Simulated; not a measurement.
## C₂H₈AlBS: molecular dynamics

System: C₂H₈AlBS.
Method: RKS revPBE/def2-SVP.

The geometry comes from this level: PBE0-D4/def2-TZVP. Figures and captions count atoms from 1; the log counts them from 0 in places.

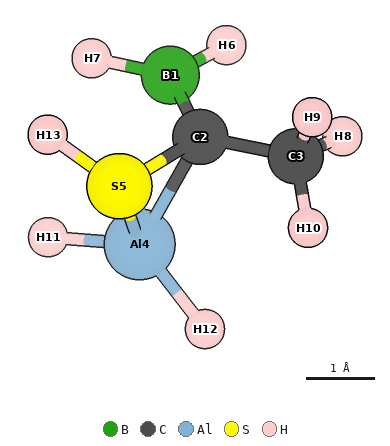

Figure 1. The structure as given in the input (ball-and-stick view, seen at a tilt; atoms are numbered from 1 in the order of the input). Sticks mark near contacts.

Input file:
```yaml
crystal:
  periodic: [false, false, false]
  atoms:
    - {symbol: B, position_ang: [0.230867, 0.704983, 1.322345]}
    - {symbol: C, position_ang: [-0.052109, 0.449404, -0.103090]}
    - {symbol: C, position_ang: [-1.377440, 0.543412, -0.812740]}
    - {symbol: Al, position_ang: [0.629275, -1.515036, 0.151808]}
    - {symbol: S, position_ang: [1.303031, 0.251041, -1.318614]}
    - {symbol: H, position_ang: [-0.697939, 0.824671, 2.070922]}
    - {symbol: H, position_ang: [1.356246, 0.733541, 1.738477]}
    - {symbol: H, position_ang: [-2.178918, 0.497404, -0.074139]}
    - {symbol: H, position_ang: [-1.458548, 1.495598, -1.345755]}
    - {symbol: H, position_ang: [-1.541875, -0.258067, -1.540244]}
    - {symbol: H, position_ang: [1.835826, -1.930288, 1.078672]}
    - {symbol: H, position_ang: [-0.340697, -2.494550, -0.621563]}
    - {symbol: H, position_ang: [2.312683, 0.663188, -0.531180]}
basis:
  gaussian: {orbitals: def2-SVP}
hamiltonian: {xc: {name: revPBE}}
md: {timestep: 1 fs, n_steps: 50, ensemble: nvt_langevin, temperature: 1500, initial_velocities: maxwell_boltzmann, friction: 0.01, seed: 597}
```

Launched with:
```bash
dft run in.yaml --threads 4 --pin off --events-out ev --progress --plain --max-ram 10444MiB
```

The program's output:
```
Functional definition: revPBE
  name "revPBE"
  cite "Zhang & Yang, Phys. Rev. Lett. 80, 890 (1998) doi:10.1103/PhysRevLett.80.890"
  cite "Perdew, Burke & Ernzerhof, Phys. Rev. Lett. 77, 3865 (1996) doi:10.1103/PhysRevLett.77.3865"
  parameter kappa = 1.245
  parameter beta = 0.06672455060314922
  exchange = pbe_x(kappa = kappa, mu = beta*pi^2/3)
  correlation = pbe_c(beta = beta)
1332 factors; their error is unknown
mean field evaluation 1: about -20290.0051 eV, gradient 6.1e1 eV
mean field evaluation 2: about -20240.7849 eV, gradient 1.4e2 eV
mean field evaluation 4: about -20300.2975 eV, gradient 1.4e1 eV
mean field evaluation 8: about -20300.7843 eV, gradient 2.5e-1 eV
mean field evaluation 16: about -20300.7228 eV, gradient 2.8e-4 eV
mean field -20300.72284444 eV, -746.0378042090 hartree, gradient 4.1e-5 eV, S^2 0.000000; 0 other end points of the search recorded, 0 dependent functions left out
the calculation of the forces begins
reference -20300.72289805 eV, -746.0378061790 hartree; 27, 27 occupied and 91, 91 virtual orbitals, 1332 factors
md step     0: t =     0.00 fs  T =  1384.6 K  F+E_penalty+E_count = -20300.72284444 eV  E_kin = 2.326680 eV  (29 SCF iters)
these checks for a lower state are left out or cut short: starts, cluster_reference, orbital_swaps, neighbouring_geometries, increment
1332 factors; their error is unknown
mean field -20300.57026140 eV, -746.0321968856 hartree, gradient 1.4e-5 eV, S^2 0.000000; 0 other end points of the search recorded, 0 dependent functions left out
the calculation of the forces begins
reference -20300.57031475 eV, -746.0321988462 hartree; 27, 27 occupied and 91, 91 virtual orbitals, 1332 factors
md step     1: t =     1.00 fs  T =  1316.2 K  F+E_penalty+E_count = -20300.57026140 eV  E_kin = 2.211709 eV  (30 SCF iters)
[... from here on the SCF iterations and repeated set-up lines of each step are left out, up to the last step ...]
md step     2: t =     2.00 fs  T =  1187.8 K  F+E_penalty+E_count = -20300.25203470 eV  E_kin = 1.995977 eV  (30 SCF iters)
md step     3: t =     3.00 fs  T =   908.9 K  F+E_penalty+E_count = -20299.87820953 eV  E_kin = 1.527278 eV  (30 SCF iters)
md step     4: t =     4.00 fs  T =   760.9 K  F+E_penalty+E_count = -20299.56705855 eV  E_kin = 1.278681 eV  (31 SCF iters)
md step     5: t =     5.00 fs  T =   769.5 K  F+E_penalty+E_count = -20299.37228180 eV  E_kin = 1.293001 eV  (31 SCF iters)
md step     6: t =     6.00 fs  T =   638.7 K  F+E_penalty+E_count = -20299.29371635 eV  E_kin = 1.073271 eV  (31 SCF iters)
md step     7: t =     7.00 fs  T =   622.4 K  F+E_penalty+E_count = -20299.31007319 eV  E_kin = 1.045941 eV  (31 SCF iters)
md step     8: t =     8.00 fs  T =   642.4 K  F+E_penalty+E_count = -20299.35355910 eV  E_kin = 1.079473 eV  (31 SCF iters)
md step     9: t =     9.00 fs  T =   672.1 K  F+E_penalty+E_count = -20299.40745069 eV  E_kin = 1.129328 eV  (31 SCF iters)
md step    10: t =    10.00 fs  T =   734.0 K  F+E_penalty+E_count = -20299.54098802 eV  E_kin = 1.233443 eV  (31 SCF iters)
md step    11: t =    11.00 fs  T =   819.3 K  F+E_penalty+E_count = -20299.71857678 eV  E_kin = 1.376666 eV  (30 SCF iters)
md step    12: t =    12.00 fs  T =   964.0 K  F+E_penalty+E_count = -20299.76384826 eV  E_kin = 1.619903 eV  (30 SCF iters)
md step    13: t =    13.00 fs  T =   871.0 K  F+E_penalty+E_count = -20299.61549147 eV  E_kin = 1.463624 eV  (31 SCF iters)
md step    14: t =    14.00 fs  T =   783.7 K  F+E_penalty+E_count = -20299.38301449 eV  E_kin = 1.316917 eV  (31 SCF iters)
md step    15: t =    15.00 fs  T =   735.2 K  F+E_penalty+E_count = -20299.19140959 eV  E_kin = 1.235404 eV  (31 SCF iters)
md step    16: t =    16.00 fs  T =   737.5 K  F+E_penalty+E_count = -20299.13981486 eV  E_kin = 1.239327 eV  (31 SCF iters)
md step    17: t =    17.00 fs  T =   833.2 K  F+E_penalty+E_count = -20299.22450764 eV  E_kin = 1.400130 eV  (31 SCF iters)
md step    18: t =    18.00 fs  T =   916.0 K  F+E_penalty+E_count = -20299.31039399 eV  E_kin = 1.539238 eV  (30 SCF iters)
md step    19: t =    19.00 fs  T =   892.5 K  F+E_penalty+E_count = -20299.28022893 eV  E_kin = 1.499710 eV  (31 SCF iters)
md step    20: t =    20.00 fs  T =   767.7 K  F+E_penalty+E_count = -20299.11297527 eV  E_kin = 1.290081 eV  (31 SCF iters)
md step    21: t =    21.00 fs  T =   755.2 K  F+E_penalty+E_count = -20299.02264816 eV  E_kin = 1.268948 eV  (31 SCF iters)
md step    22: t =    22.00 fs  T =   987.3 K  F+E_penalty+E_count = -20299.27204047 eV  E_kin = 1.658995 eV  (31 SCF iters)
md step    23: t =    23.00 fs  T =  1219.2 K  F+E_penalty+E_count = -20299.60446055 eV  E_kin = 2.048688 eV  (31 SCF iters)
md step    24: t =    24.00 fs  T =  1262.1 K  F+E_penalty+E_count = -20299.70298079 eV  E_kin = 2.120774 eV  (31 SCF iters)
md step    25: t =    25.00 fs  T =  1174.3 K  F+E_penalty+E_count = -20299.58893400 eV  E_kin = 1.973265 eV  (31 SCF iters)
md step    26: t =    26.00 fs  T =  1024.3 K  F+E_penalty+E_count = -20299.40338106 eV  E_kin = 1.721130 eV  (31 SCF iters)
md step    27: t =    27.00 fs  T =   837.7 K  F+E_penalty+E_count = -20299.24493928 eV  E_kin = 1.407579 eV  (31 SCF iters)
md step    28: t =    28.00 fs  T =   782.8 K  F+E_penalty+E_count = -20299.15432718 eV  E_kin = 1.315348 eV  (31 SCF iters)
md step    29: t =    29.00 fs  T =   835.0 K  F+E_penalty+E_count = -20299.11912983 eV  E_kin = 1.403182 eV  (31 SCF iters)
md step    30: t =    30.00 fs  T =   871.1 K  F+E_penalty+E_count = -20299.12860349 eV  E_kin = 1.463777 eV  (31 SCF iters)
md step    31: t =    31.00 fs  T =   785.7 K  F+E_penalty+E_count = -20299.08941049 eV  E_kin = 1.320330 eV  (31 SCF iters)
md step    32: t =    32.00 fs  T =   706.4 K  F+E_penalty+E_count = -20299.01678814 eV  E_kin = 1.187095 eV  (31 SCF iters)
md step    33: t =    33.00 fs  T =   801.3 K  F+E_penalty+E_count = -20299.11815782 eV  E_kin = 1.346424 eV  (31 SCF iters)
md step    34: t =    34.00 fs  T =   996.7 K  F+E_penalty+E_count = -20299.39379485 eV  E_kin = 1.674760 eV  (31 SCF iters)
md step    35: t =    35.00 fs  T =  1178.5 K  F+E_penalty+E_count = -20299.54989765 eV  E_kin = 1.980387 eV  (31 SCF iters)
md step    36: t =    36.00 fs  T =  1131.5 K  F+E_penalty+E_count = -20299.44899492 eV  E_kin = 1.901321 eV  (31 SCF iters)
md step    37: t =    37.00 fs  T =   960.4 K  F+E_penalty+E_count = -20299.24640895 eV  E_kin = 1.613823 eV  (31 SCF iters)
md step    38: t =    38.00 fs  T =   935.7 K  F+E_penalty+E_count = -20299.10411856 eV  E_kin = 1.572373 eV  (31 SCF iters)
md step    39: t =    39.00 fs  T =  1007.7 K  F+E_penalty+E_count = -20299.07724042 eV  E_kin = 1.693277 eV  (31 SCF iters)
md step    40: t =    40.00 fs  T =  1071.2 K  F+E_penalty+E_count = -20299.14283226 eV  E_kin = 1.800016 eV  (31 SCF iters)
md step    41: t =    41.00 fs  T =  1156.2 K  F+E_penalty+E_count = -20299.17802800 eV  E_kin = 1.942774 eV  (31 SCF iters)
md step    42: t =    42.00 fs  T =  1115.4 K  F+E_penalty+E_count = -20299.02987374 eV  E_kin = 1.874277 eV  (31 SCF iters)
md step    43: t =    43.00 fs  T =   909.6 K  F+E_penalty+E_count = -20298.67795351 eV  E_kin = 1.528546 eV  (31 SCF iters)
md step    44: t =    44.00 fs  T =   685.1 K  F+E_penalty+E_count = -20298.39146615 eV  E_kin = 1.151220 eV  (31 SCF iters)
md step    45: t =    45.00 fs  T =   775.2 K  F+E_penalty+E_count = -20298.59574256 eV  E_kin = 1.302609 eV  (31 SCF iters)
md step    46: t =    46.00 fs  T =  1035.9 K  F+E_penalty+E_count = -20298.97390506 eV  E_kin = 1.740715 eV  (30 SCF iters)
md step    47: t =    47.00 fs  T =  1149.6 K  F+E_penalty+E_count = -20299.05772634 eV  E_kin = 1.931719 eV  (31 SCF iters)
md step    48: t =    48.00 fs  T =   978.2 K  F+E_penalty+E_count = -20298.89888550 eV  E_kin = 1.643807 eV  (31 SCF iters)
md step    49: t =    49.00 fs  T =   875.6 K  F+E_penalty+E_count = -20298.76114299 eV  E_kin = 1.471298 eV  (31 SCF iters)
these checks for a lower state are left out or cut short: starts, cluster_reference, orbital_swaps, neighbouring_geometries, increment
1332 factors; their error is unknown
mean field -20298.77589221 eV, -745.9662550341 hartree, gradient 1.8e-5 eV, S^2 0.000000; 0 other end points of the search recorded, 0 dependent functions left out
the calculation of the forces begins
reference -20298.77594589 eV, -745.9662570071 hartree; 27, 27 occupied and 91, 91 virtual orbitals, 1332 factors
1332 factors; their error is unknown
mean field evaluation 416: about -20297.1005 eV, gradient 2.2e1 eV
mean field -20298.77589221 eV, -745.9662550341 hartree, gradient 1.9e-5 eV, S^2 0.000000; 1 other end points of the search recorded, 0 dependent functions left out
the calculation of the forces begins
reference -20298.77594589 eV, -745.9662570071 hartree; 27, 27 occupied and 91, 91 virtual orbitals, 1332 factors
md step    50: t =    50.00 fs  T =   917.4 K  F+E_penalty+E_count = -20298.77589221 eV  E_kin = 1.541506 eV  (31 SCF iters)
```

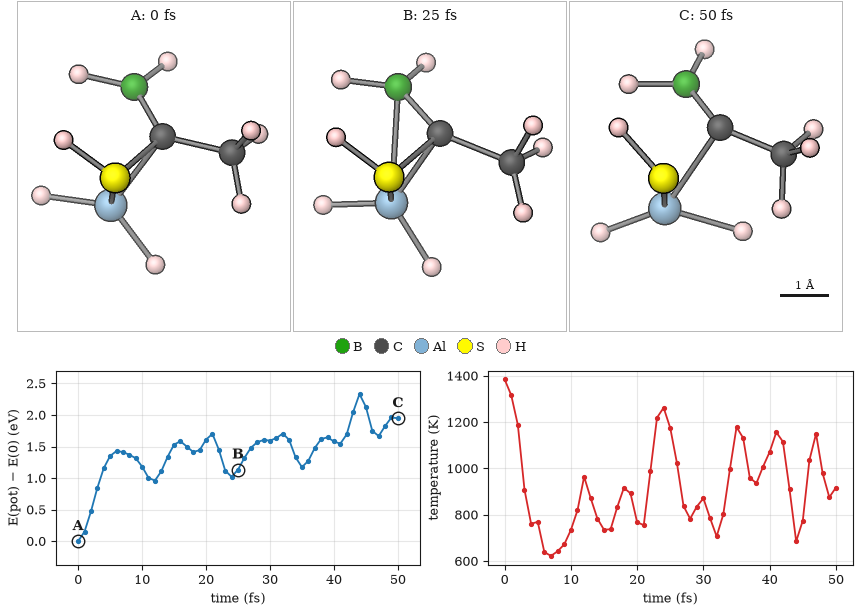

Figure 2. Frames of the molecular dynamics (ball-and-stick, seen at a tilt) above the curves, on which the letters mark them. The trajectory kept here has 51 frames over 50 fs. The temperature starts at 1385 K, ranges from 622 to 1385 K and averages 950 K over the second half. The potential energy ends 1.947 eV above its first value. After an unweighted best fit of the last frame on the first, the root-mean-square displacement is 0.42 Å, and H12 has moved furthest (0.83 Å).

```
Total energy: -20298.77594589 eV, -745.9662570071 hartree
Atom 0 at     0.080446     0.494135     1.539674 Å, force     0.690433    -0.381413     1.374516 eV/Å
Atom 1 at    -0.250057     0.535179     0.105309 Å, force     0.929264    -0.549321    -0.421857 eV/Å
Atom 2 at    -1.459117     0.419480    -0.684110 Å, force    -2.358755     1.454738    -2.405650 eV/Å
Atom 3 at     0.550626    -1.675058     0.069559 Å, force    -1.241804     0.390795     0.242407 eV/Å
Atom 4 at     1.376728     0.404430    -1.227433 Å, force    -0.383773     0.206688     2.205482 eV/Å
Atom 5 at    -0.663753     0.444167     2.633832 Å, force     0.717749     0.102853    -1.792200 eV/Å
Atom 6 at     1.314734     0.454501     1.670486 Å, force    -0.138250     0.068686     0.589784 eV/Å
Atom 7 at    -2.355874     0.377742     0.080347 Å, force     1.155319     0.210593    -1.400949 eV/Å
Atom 8 at    -1.598135     1.368146    -1.549387 Å, force     0.164136    -2.403894     2.350373 eV/Å
Atom 9 at    -1.446630    -0.608055    -1.264023 Å, force    -0.422055     1.639009     0.544639 eV/Å
Atom 10 at     1.577453    -2.827703     0.670834 Å, force    -0.186374     0.685724    -0.272580 eV/Å
Atom 11 at    -1.088146    -1.949135    -0.456354 Å, force     1.591115    -0.743837     0.177386 eV/Å
Atom 12 at     2.164964     0.919198    -0.146111 Å, force    -0.517007    -0.680619    -1.191352 eV/Å
Dipole moment:     0.186919     0.041036    -0.315882 e Å
```

Trajectory as extended XYZ (Å, eV, eV/Å), 8 of the 51 frames kept, from step=0 to step=50:
```
13
Properties=species:S:1:pos:R:3:forces:R:3 step=0 time_fs=0.0 energy=-20300.72284 temperature=1384.6
B     0.2309    0.7050    1.3223    0.0913   0.0437   0.2929
C    -0.0521    0.4494   -0.1031   -0.2803   0.0990  -0.1288
C    -1.3774    0.5434   -0.8127    0.0667  -0.0158   0.0141
Al    0.6293   -1.5150    0.1518   -0.0292  -0.2751   0.2371
S     1.3030    0.2510   -1.3186    0.2613  -0.0108  -0.9207
H    -0.6979    0.8247    2.0709   -0.3722   0.0552   0.3300
H     1.3562    0.7335    1.7385    0.4469   0.0503   0.2093
H    -2.1789    0.4974   -0.0741   -0.4379  -0.0144   0.3564
H    -1.4585    1.4956   -1.3458   -0.0762   0.5017  -0.2810
H    -1.5419   -0.2581   -1.5402   -0.1459  -0.3746  -0.3921
H     1.8358   -1.9303    1.0787    0.1792  -0.0862   0.1198
H    -0.3407   -2.4945   -0.6216   -0.1254  -0.1533  -0.1006
H     2.3127    0.6632   -0.5312    0.4216   0.1803   0.2636
13
Properties=species:S:1:pos:R:3:forces:R:3 step=7 time_fs=7.0 energy=-20299.31007 temperature=622.4
B     0.2554    0.5864    1.3613    1.1439   1.3814   0.6407
C    -0.0947    0.3876   -0.1064    1.8482   1.1365   2.9428
C    -1.2984    0.5223   -0.8043   -7.3339  -0.8844  -3.2160
Al    0.5930   -1.4606    0.1363    0.2628  -1.9513  -0.0113
S     1.2955    0.2788   -1.2948    1.3905   0.4302   0.1209
H    -0.4524    1.0852    2.2602   -0.1815  -0.7466  -0.5957
H     1.4824    0.4739    1.7396   -1.1215   0.1262  -0.5123
H    -2.4008    0.3071   -0.4412    1.8570   0.1802   1.4828
H    -1.6883    1.4067   -1.3620    1.3514   0.7131   0.0112
H    -1.5145   -0.2805   -1.5659    0.9426   0.0951  -0.4359
H     1.7281   -1.7547    1.1788    0.2419  -0.3925   0.1406
H    -0.1665   -2.5385   -0.7832   -0.0477   0.0723   0.1313
H     2.2517    0.7032   -0.3638   -0.3537  -0.1602  -0.6992
13
Properties=species:S:1:pos:R:3:forces:R:3 step=14 time_fs=14.0 energy=-20299.38301 temperature=783.7
B     0.3140    0.5436    1.4248   -1.9014   0.8992  -2.5651
C    -0.0904    0.3334   -0.0626   -1.8541   2.4186   0.8723
C    -1.4264    0.4719   -0.8798    2.0799   1.1112  -0.7866
Al    0.5603   -1.4303    0.1102    1.0693  -4.1562   0.1105
S     1.2984    0.3037   -1.2784    0.4815   0.2825  -0.2336
H    -0.4189    0.9542    2.2402   -0.8874  -0.0713   0.8375
H     1.4115    0.3601    1.6037    2.3850  -0.0419   0.8142
H    -2.2947    0.1632   -0.2293    0.2738   0.6091  -0.6983
H    -1.3727    1.5954   -1.3825   -0.8650  -2.4900   1.1929
H    -1.2122   -0.2879   -1.7113   -1.2176   0.7712   0.3442
H     1.7246   -1.7671    1.2202   -0.3629  -0.2506  -0.4247
H    -0.0780   -2.6145   -0.9180    0.1846   0.6976   0.6427
H     2.1519    0.6972   -0.3083    0.6142   0.2205  -0.1062
13
Properties=species:S:1:pos:R:3:forces:R:3 step=21 time_fs=21.0 energy=-20299.02265 temperature=755.2
B     0.3659    0.5468    1.4217   -0.4047  -0.3019   1.0756
C    -0.1071    0.3708   -0.0013   -1.0548   0.8952  -1.7339
C    -1.5139    0.3897   -0.9465    4.8974  -1.6303   1.6172
Al    0.5387   -1.4488    0.0735    2.2983  -1.3393   1.7234
S     1.3104    0.3222   -1.2646    0.3941   0.5478  -0.0260
H    -0.5543    0.5957    2.3256    1.0713  -0.0067  -0.7175
H     1.6483    0.3476    1.7065   -1.8447   0.7170  -0.2976
H    -2.2267    0.1790   -0.2359   -2.7431  -0.9138   1.2851
H    -1.4308    1.3591   -1.1876   -0.6570   4.6538  -1.0198
H    -1.3607   -0.0998   -1.9055   -0.3802  -1.1863  -0.0701
H     1.7609   -1.9721    1.0248   -0.2689   0.0977  -0.1397
H    -0.0826   -2.4819   -0.7531   -1.3126  -1.4484  -1.3304
H     2.2422    0.7339   -0.3392    0.0048  -0.0846  -0.3665
13
Properties=species:S:1:pos:R:3:forces:R:3 step=29 time_fs=29.0 energy=-20299.11913 temperature=835.0
B     0.3917    0.5429    1.4457   -2.0366  -0.1938  -2.1787
C    -0.2189    0.4264    0.0120    1.8008  -0.6679  -0.3091
C    -1.4707    0.3366   -0.9038   -2.9144   3.9586   1.1318
Al    0.5384   -1.5226    0.0460   -1.0763  -1.8025  -0.9926
S     1.3358    0.3359   -1.2496   -1.2603  -0.1216  -1.6494
H    -0.4079    0.2808    2.2320   -1.2198  -0.0568   1.5947
H     1.5100    0.7165    1.7875    0.8352   0.0845  -0.2382
H    -2.4876    0.1704   -0.3874    1.3621  -0.3242   0.5011
H    -1.7915    1.4771   -1.2138    1.1573  -1.9866   0.2646
H    -1.6944   -0.2362   -1.8199    1.3766  -0.5236  -0.1571
H     1.6885   -2.3429    0.7045    0.5462   0.0867   0.5178
H    -0.5823   -2.6779   -0.7648    0.8808   1.2787   0.6112
H     2.3553    0.7702   -0.5214    0.5483   0.2685   0.9039
13
Properties=species:S:1:pos:R:3:forces:R:3 step=36 time_fs=36.0 energy=-20299.44899 temperature=1131.5
B     0.3319    0.5250    1.4476   -2.1090  -0.0841   1.2655
C    -0.2818    0.4521    0.0564    2.4726  -0.5217   0.2351
C    -1.4886    0.3794   -0.8352   -1.2031  -0.3419  -0.5738
Al    0.5227   -1.5857    0.0233    0.3844  -1.0863   0.2745
S     1.3523    0.3485   -1.2510    0.4921   0.8985   0.2784
H    -0.5080    0.1524    2.4227    1.0506   0.7128  -1.1951
H     1.4610    0.9713    1.7998   -0.6652  -0.7027  -0.5481
H    -2.3977    0.0412   -0.2279    0.6712   0.7842  -0.2277
H    -1.6735    1.4006   -1.3715    0.1102  -1.4321   0.7182
H    -1.4708   -0.4988   -1.6002    0.3073   1.3293   0.6056
H     1.6829   -2.6832    0.6203   -0.4850   1.0467  -0.1372
H    -0.7578   -2.4178   -0.5911    0.4003   0.3539  -0.0271
H     2.4157    0.9548   -0.4648   -1.4264  -0.9566  -0.6683
13
Properties=species:S:1:pos:R:3:forces:R:3 step=43 time_fs=43.0 energy=-20298.67795 temperature=909.6
B     0.2031    0.5228    1.4992    1.0109   0.3607  -2.2138
C    -0.2818    0.5016    0.0979    1.5875   0.0890   0.0697
C    -1.5173    0.4010   -0.7741    2.8219  -1.1780   3.0155
Al    0.5282   -1.6529    0.0327   -0.6034   2.0858   0.1641
S     1.3705    0.3741   -1.2387   -2.4505  -0.9933  -1.1650
H    -0.4178    0.3190    2.4171   -1.7998  -0.2823   1.9259
H     1.3511    0.7976    1.6629    0.8027  -0.1415   0.2321
H    -2.2108    0.1248   -0.0044   -1.7795   0.2301   0.1315
H    -1.5116    1.2043   -1.4112   -1.0478   2.7372  -1.7657
H    -1.1990   -0.4679   -1.2712   -0.7939  -1.8287  -1.8933
H     1.4476   -2.7079    0.5517    1.3250  -0.8600   0.6048
H    -0.9298   -1.9786   -0.3557   -0.4174  -0.8627  -0.5553
H     2.2252    0.9744   -0.4770    1.3444   0.6435   1.4497
13
Properties=species:S:1:pos:R:3:forces:R:3 step=50 time_fs=50.0 energy=-20298.77589 temperature=917.4
B     0.0804    0.4941    1.5397    0.6904  -0.3814   1.3745
C    -0.2501    0.5352    0.1053    0.9293  -0.5493  -0.4219
C    -1.4591    0.4195   -0.6841   -2.3588   1.4547  -2.4057
Al    0.5506   -1.6751    0.0696   -1.2418   0.3908   0.2424
S     1.3767    0.4044   -1.2274   -0.3838   0.2067   2.2055
H    -0.6638    0.4442    2.6338    0.7177   0.1029  -1.7922
H     1.3147    0.4545    1.6705   -0.1383   0.0687   0.5898
H    -2.3559    0.3777    0.0803    1.1553   0.2106  -1.4009
H    -1.5981    1.3681   -1.5494    0.1641  -2.4039   2.3504
H    -1.4466   -0.6081   -1.2640   -0.4221   1.6390   0.5446
H     1.5775   -2.8277    0.6708   -0.1864   0.6857  -0.2726
H    -1.0881   -1.9491   -0.4564    1.5911  -0.7438   0.1774
H     2.1650    0.9192   -0.1461   -0.5170  -0.6806  -1.1914
```

Summary:

- outcome: finished
- mean temperature over the second half: 950 K
- trajectory: 50 steps, 50 fs
- ensemble: nvt_langevin
- temperature in the input: 1500 K
- time step: 1 fs
- potential energy (last step): −20298.7759 eV
- SCF solution under orbital rotations (last step): stable
- largest force (length of the vector) (last step): 3.670 eV/Å
- dipole moment (last step): 1.77 D
- hardware: 4 threads of Arm Neoverse V1, 23 GiB of memory available, shared host
- wall time: 71 s (CPU time 4.5 min)
- peak memory: 0.17 GiB

Remarks:

So short a trajectory is not equilibrated. The logged temperature at the start can lie below the typed one, since it is counted over all degrees of freedom. The temperature stays far from the 1500 K of the thermostat over the second half: the run isn't equilibrated.
